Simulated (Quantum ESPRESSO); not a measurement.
# Neighbours in LaMg, shell by shell

LaMg (space group Pm3̄m, No. 221), with a = 3.909 Å. This is the relaxed structure, by PBE with D3(BJ) dispersion in Quantum ESPRESSO.

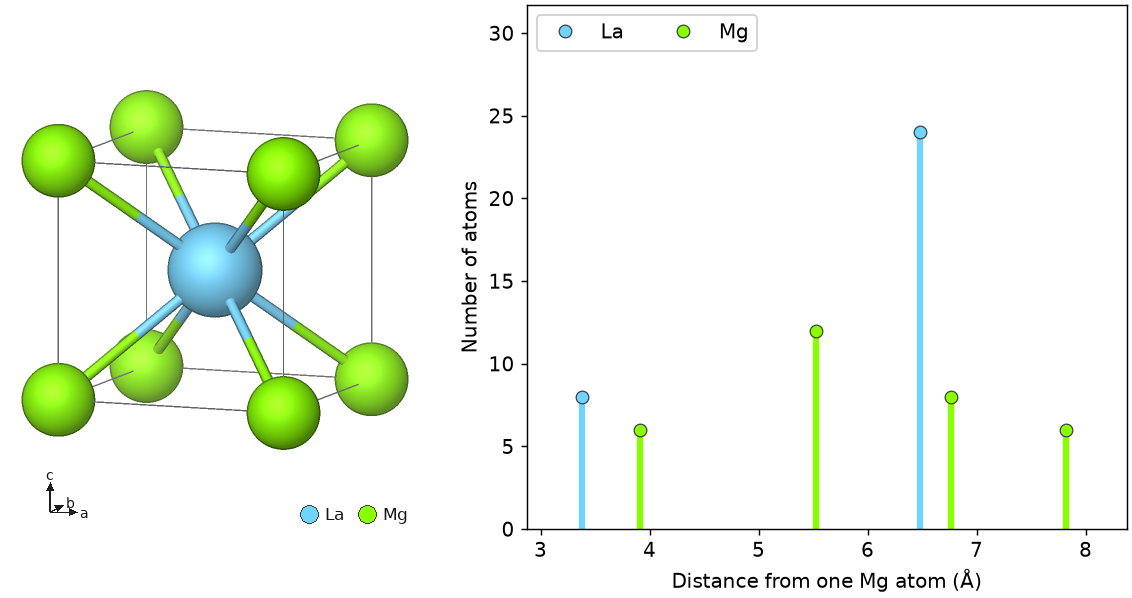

Counting outward from one Mg, the atoms come in shells: 8 La at 3.39 Å, 6 Mg at 3.91 Å, 12 Mg at 5.53 Å and 24 La at 6.48 Å. A pair distribution function has its peaks at these distances, each broadened by the atoms' motion. The nearest other Mg atoms lie 3.91 Å away, 1.15 times as far as the first shell.

```
distance (Å)  element  atoms
       3.385       La      8
       3.909       Mg      6
       5.528       Mg     12
       6.482       La     24
       6.770       Mg      8
       7.817       Mg      6
```

Cost of the run (Quantum ESPRESSO's pw.x, cell relaxation, PBE+D3(BJ), LaMg, 2 atoms, k-mesh 8×8×8, cutoff 1496.6 eV): 89 s of wall time on 8 MPI ranks of Arm Neoverse V1, shared host.

[This study's Quantum ESPRESSO runs used version 7.5.]
